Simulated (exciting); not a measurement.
# F K-edge absorption of MgF2, all-electron BSE, part 2 of 2

Aim: the F K absorption edge of MgF2 with the electron–hole interaction treated explicitly, and what each term of the kernel does.

exciting sodium; X-ray absorption, core-level Bethe-Salpeter equation, exchange and statically screened direct term, Tamm-Dancoff, all-electron LAPW+lo LDA.

So far. Step 6 (Exchange alone): Maxima (height): 5.3 eV (0.41), 8.4 eV (0.85), 10.5 eV (0.58) and 18.5 eV (0.28). The spectrum differs from the independent-particle run by 2 % r.m.s. Step 7 (A changed run): Wall time by task: scrgeneigvec 25 s, scrwritepmat 4.6 s, screen 77 s, scrcoulint 6.3 min, bse 12 s.

## 8. Coarser mesh

Changed against the first singlet run: k mesh from 3×3×5 to 2×2×3.

Input file input.xml:

```
<input>
  <title>MgF2</title>
  <structure speciespath="." autormt="false" epslat="1.0e-5">
    <crystal>
      <basevect>8.7758408780 0.0000000000 0.0000000000</basevect>
      <basevect>0.0000000000 8.9477643813 0.0000000000</basevect>
      <basevect>0.0000000000 0.0000000000 5.8436567859</basevect>
    </crystal>
    <species speciesfile="Mg.xml" rmt="2.141">
      <atom coord="0.0000000000 0.0000000000 0.0000000000"/>
      <atom coord="0.5000000000 0.5000000000 0.5000000000"/>
    </species>
    <species speciesfile="F.xml" rmt="1.552">
      <atom coord="0.7141680000 0.6798160000 0.0000000000"/>
      <atom coord="0.2858320000 0.3201840000 0.0000000000"/>
      <atom coord="0.2141680000 0.8201840000 0.5000000000"/>
      <atom coord="0.7858320000 0.1798160000 0.5000000000"/>
    </species>
  </structure>
  <groundstate do="skip" xctype="LDA_PW" ngridk="4 3 5" rgkmax="7" gmaxvr="14" nempty="8" swidth="0.001" maxscl="100" epsengy="1e-5"/>
  <xs xstype="BSE" ngridk="2 2 3" ngridq="2 2 3" vkloff="0.097 0.273 0.493" rgkmax="7" nempty="29" gqmax="3" lmaxapwwf="5" lmaxemat="2" broad="0.01654" tevout="true">
    <energywindow intv="23.567 25.184" points="439"/>
    <screening screentype="full" nempty="50"/>
    <BSE xas="true" xasspecies="2" xasatom="1" xasedge="K" bsetype="singlet" nstlxas="1 25"/>
    <qpointset>
      <qpoint>0 0 0</qpoint>
    </qpointset>
    <plan>
      <doonly task="xsgeneigvec"/>
      <doonly task="writepmatxs"/>
      <doonly task="scrgeneigvec"/>
      <doonly task="scrwritepmat"/>
      <doonly task="screen"/>
      <doonly task="scrcoulint"/>
      <doonly task="exccoulint"/>
    </plan>
  </xs>
</input>
```

Input file input.xml for the last start (plan only):

```
  <plan>
    <doonly task="bse"/>
  </plan>
```

Run with:

```console
$ OMP_NUM_THREADS=1 mpirun -n 2 exciting
$ OMP_NUM_THREADS=2 exciting
```

Numbers of over 12 decimals in the logs are rounded to 6 here.

The program printed:

```text
| EXCITING SODIUM started for task xsgeneigvec ( 301)                          =
One-shot GS runs for BSE calculations
One-shot GS runs for k+qmt/2 grids
Info(xsgeneigvec): Generating eigenvectors for Q-point      1
Info(xsgeneigvec): Generation of eigenvectors finished
| EXCITING SODIUM started for task writepmatxs ( 320)                          =
Info(writepmatxs): Momentum matrix elements finished
| EXCITING SODIUM started for task scrgeneigvec ( 401)                         =
One-shot GS runs for BSE calculations
One-shot GS runs for k+qmt/2 grids
[...]
Info(setup_bse_block): Setting up RR part of hamiltonian
Info(setup_bse_block): Singlet spin state
Info(bse): Diagonalizing RR Hamiltonian (TDA)
Info(bse): Invoking Lapack routine ZHEEVR
       600 eigen solutions found in the interval:
         i1=       1 i2=     600
Info(bse): Writing excition energies and oscillator strengths to text file.
Info(makespectrum_dist): Making spectrum using formula for coupling with time reversed AR basis.
Info(makespectrum_dist): Using formalism for vanishing momentum transfer.
Info(writederived): Writing quantities derived from the macroscopic dielectric function.
Info(bselauncher): Spectrum finished for iqmt=  1
Info(bselauncher): All done for BSE type singlet
```

Elapsed: 4.1 min, on 2 MPI ranks of Arm Neoverse V1, shared host.

These settings are cheaper. Against the singlet run the r.m.s. difference is 11 %. The highest maximum lies at 0.8 eV (1.01), against 0.2 eV (1.00). The first bright state moves from -0.75 to -0.91 eV. The lowest bare transition of this run lies at 0.99 eV, against 0.40. A coarse mesh samples few band energies, and it inflates the long-range part of the attraction.

```csv
E (eV),first run,this run
-4.0,0.03,0.03
-3.0,0.05,0.05
-2.0,0.10,0.11
-1.0,0.34,0.40
0.0,0.96,0.80
1.0,0.84,0.98
2.0,0.77,0.71
3.0,0.68,0.70
4.0,0.53,0.57
5.0,0.52,0.59
6.0,0.34,0.30
7.0,0.20,0.21
8.0,0.20,0.22
9.0,0.15,0.14
10.0,0.12,0.13
11.0,0.13,0.13
12.0,0.11,0.11
13.0,0.10,0.12
14.0,0.14,0.12
15.0,0.18,0.21
16.0,0.23,0.23
17.0,0.18,0.21
18.0,0.18,0.15
19.0,0.17,0.20
```

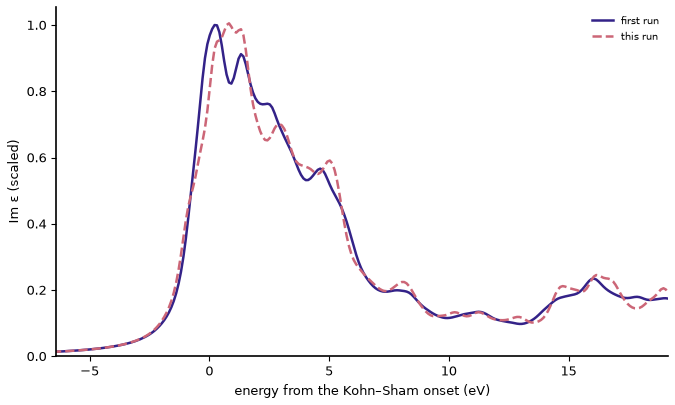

This run beside the first singlet run.

## 9. From independent particles to the full kernel

| level | curve passes 0.15 (eV) | highest maximum (eV) | its height |
| --- | --- | --- | --- |
| IP | 2.7 | 8.4 | 0.85 |
| RPA | 2.8 | 8.4 | 0.85 |
| singlet | -1.5 | 0.2 | 1.00 |

| E (eV) | IP | RPA | singlet |
| --- | --- | --- | --- |
| -4.0 | 0.01 | 0.01 | 0.03 |
| -3.0 | 0.01 | 0.01 | 0.05 |
| -2.0 | 0.01 | 0.01 | 0.10 |
| -1.0 | 0.01 | 0.01 | 0.34 |
| 0.0 | 0.02 | 0.02 | 0.96 |
| 1.0 | 0.05 | 0.05 | 0.84 |
| 2.0 | 0.11 | 0.11 | 0.77 |
| 3.0 | 0.18 | 0.18 | 0.68 |
| 4.0 | 0.25 | 0.24 | 0.53 |
| 5.0 | 0.39 | 0.38 | 0.52 |
| 6.0 | 0.41 | 0.40 | 0.34 |
| 7.0 | 0.56 | 0.55 | 0.20 |
| 8.0 | 0.77 | 0.76 | 0.20 |
| 9.0 | 0.68 | 0.69 | 0.15 |
| 10.0 | 0.52 | 0.53 | 0.12 |
| 11.0 | 0.47 | 0.48 | 0.13 |
| 12.0 | 0.25 | 0.25 | 0.11 |
| 13.0 | 0.21 | 0.21 | 0.10 |
| 14.0 | 0.22 | 0.22 | 0.14 |
| 15.0 | 0.16 | 0.17 | 0.18 |
| 16.0 | 0.19 | 0.19 | 0.23 |
| 17.0 | 0.22 | 0.22 | 0.18 |
| 18.0 | 0.27 | 0.27 | 0.18 |
| 19.0 | 0.27 | 0.27 | 0.17 |

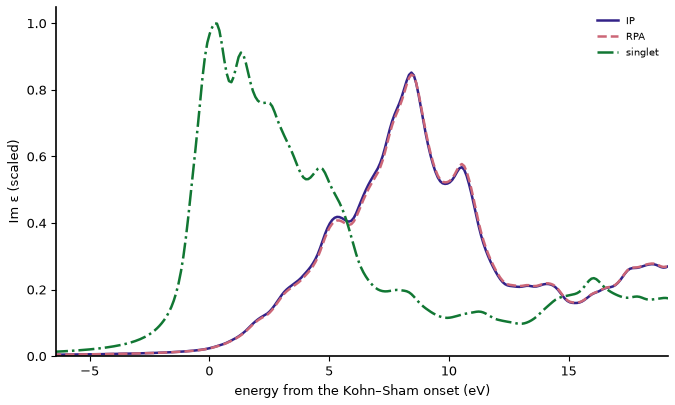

The spectrum at each level.

## 10. Summary of results

```
absorber and edge   : F K, atom 3
surroundings        : nearest neighbours 3 Mg at 2.02 Å and 1 F at 2.62 Å (site symmetry m)
first bright state  : -0.75 eV from the Kohn–Sham onset, on this mesh
highest maximum     : 0.2 eV
cost of the BSE run : 20 min on 2 MPI ranks of Arm Neoverse V1, shared host; the last task ran on as many threads
```

In words: Is a core exciton bound? Yes on this mesh: the first bright state (over 5 % of the brightest) lies at -0.75 eV from the Kohn–Sham onset and at -1.16 eV from the lowest bare transition of its own mesh; weaker or dark states reach down to -1.94 eV. Exchange alone changes the independent-particle spectrum by 1.8 % r.m.s. With 45 k points the binding energies are rough, and fine structure above the first lines is partly noise of the mesh. Exchange and the short-range direct term aren't converged in the kernel cutoff. The zero comes from the unshifted 4×3×5 ground-state mesh; it is exact only where the band minimum lies on that mesh. The Kohn–Sham onset, 653 eV, is no photon energy: the scale needs a rigid shift. No quasiparticle correction widens the gap or stretches the bands. Vibrations and energy-dependent lifetimes are left out. The structure is a Materials Project entry, computed there, and may be a hypothetical form.

[Banner, clock and machine lines of the logs are left out without a mark of their own.]

[Logs are printed without paths, hosts, clocks, repeated set-up lines and the standing remarks that a program may print on its own settings, such as how far it seeks lower states.]

[Hosts, paths, dates, database ids (printed as entryN), source tags and the programs' standing remarks are cut or masked in the printed files.]
